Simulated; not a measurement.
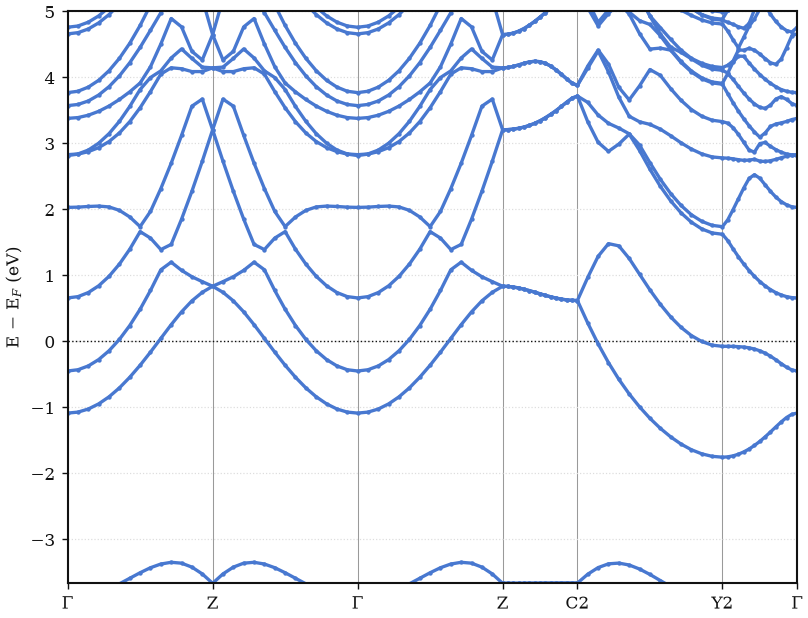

Band structure. Energies are counted from the Fermi level. The path runs straight from each named point to the next.

The material is Li2H (sheet), 6 atoms in the cell; a = 3.03 Å, b = 5.87 Å, c = 29.19 Å, α = 90.00°, β = 90.00°, γ = 90.00°.

DFT PBE, scalar-relativistic, plane waves, PAW, no spin polarisation, 12×6×1 k mesh, 420 eV cutoff.

Does this material conduct, going by its bands?

Answer. A metal: 2 bands cross the Fermi level along this path.

Which levels at Y2 lie nearest to the Fermi level?

Answer. At Y2 the nearest levels lie 0.07 eV below and 1.62 eV above the Fermi level.

The structure is an invented one, so it need not be a known or stable phase. The starting guess was a poor one.

Cost: the PBE single point behind this (6 atoms in its input) took 4.3 min of wall time on one thread of Arm Neoverse N1, with a peak memory of 0.82 GiB. The host was shared, so the time is rough. The program was a development build.
